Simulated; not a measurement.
# CaC₂ seen along its three axes

CaC₂ in the trigonal space group R3̄m, with a = 3.862 Å and c = 11.783 Å. The picture shows the structure after relaxing cell and atoms with r²SCAN.

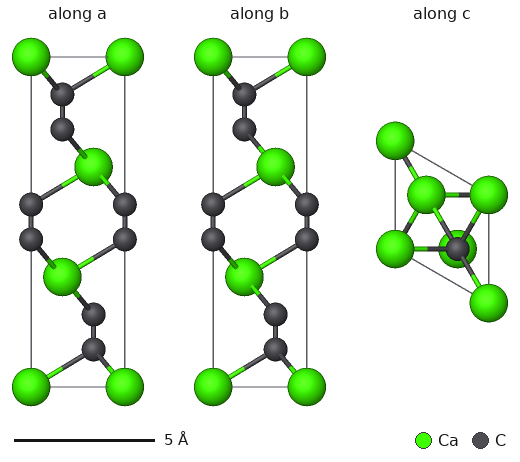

Down c the outline of the cell is a rhombus with angles of 60° and 120°, 3.86 Å on a side. The other two views show the cell's height c = 11.78 Å.

Atoms that lie behind one another merge in such a view: the 22 balls drawn show at 14 places down a, 14 places down b and 6 places down c.

The structure is taken as given: this run doesn't tell whether it is the form that the compound takes at room conditions.

Run time: 4.1 s on 4 threads of Arm Neoverse V2, shared host (cell relaxation, r2SCAN, CaC2, 3 atoms, k-mesh 6×6×6, cutoff 500 eV).
